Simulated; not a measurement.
# Single-point calculation, with input and output: CH3OSSi (charge −1)

CH3OSSi, charge −1, computed with RKS B3LYP-D4/def2-TZVPPD.

The geometry comes from this level: PBE0-D4/def2-TZVPD.

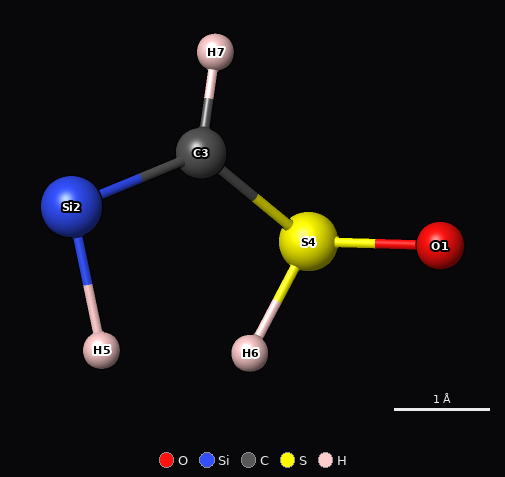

Figure 1. The structure (ball-and-stick view, seen at a tilt; atoms are numbered from 1 in the order of the input).

**Input**
```yaml
crystal:
  periodic: [false, false, false]
  atoms:
    - {symbol: O, position_ang: [-0.101422, 2.252315, 0.299446]}
    - {symbol: Si, position_ang: [0.447044, -1.635301, -0.955306]}
    - {symbol: C, position_ang: [0.760365, -0.327482, 0.196473]}
    - {symbol: S, position_ang: [-0.337890, 0.860464, 0.821433]}
    - {symbol: H, position_ang: [-1.003019, -1.211364, -1.308006]}
    - {symbol: H, position_ang: [-1.383243, 0.333811, 0.103263]}
    - {symbol: H, position_ang: [1.716364, -0.256485, 0.719266]}
basis:
  gaussian: {orbitals: "def2-TZVPPD.json"}
total_charge: -1
hamiltonian: {xc: {name: B3LYP}, dispersion: d4}
```

Hardware: 2 threads of Intel Xeon @ 2.50GHz, 11 GiB of memory available, shared host.

Command:
```bash
dft run in.yaml --threads 2 --pin off --events-out ev --progress --plain --max-ram 4352MiB
```

**Log**
```
Functional definition: B3LYP
  name "B3LYP"
  cite "Stephens, Devlin, Chabalowski & Frisch, J. Phys. Chem. 98, 11623 (1994) doi:10.1021/j100096a001"
  cite "Becke, Phys. Rev. A 38, 3098 (1988) doi:10.1103/PhysRevA.38.3098"
  cite "Lee, Yang & Parr, Phys. Rev. B 37, 785 (1988) doi:10.1103/PhysRevB.37.785"
  cite "Vosko, Wilk & Nusair, Can. J. Phys. 58, 1200 (1980) doi:10.1139/p80-159"
  parameter a0 = 0.2
  parameter ax = 0.72
  parameter ac = 0.81
  exchange = (1 - a0 - ax)*slater_x + ax*b88_x + a0*exact_x
  correlation = (1 - ac)*vwn_rpa_c + ac*lyp_c
1194 factors; their error is unknown
mean field evaluation 1: about -21842.1273 eV, gradient 5.1e1 eV
mean field evaluation 2: about -21830.1584 eV, gradient 8.8e1 eV
mean field evaluation 4: about -21847.5543 eV, gradient 6.9e0 eV
mean field evaluation 8: about -21847.6618 eV, gradient 1.9e-1 eV
mean field evaluation 16: about -21847.6983 eV, gradient 1.0e-4 eV
mean field -21847.69830155 eV, -802.8881036803 hartree, gradient 2.8e-5 eV, S^2 0.000000; 0 other end points of the search recorded, 0 dependent functions left out
reference -21847.69857000 eV, -802.8881135456 hartree; 24, 24 occupied and 203, 203 virtual orbitals, 1194 factors
Total energy: -21848.04661974 eV, -802.9009041375 hartree
```

**Results in brief**

| quantity | value |
| --- | --- |
| outcome | converged |
| total energy | −21848.0466 eV |
| mean-field energy | −21847.6986 eV |
| dispersion energy | −0.3480 eV |
| SCF solution under orbital rotations | stable |
| wall time | 4.9 s (CPU time 9.4 s) |
| peak memory | 0.44 GiB |
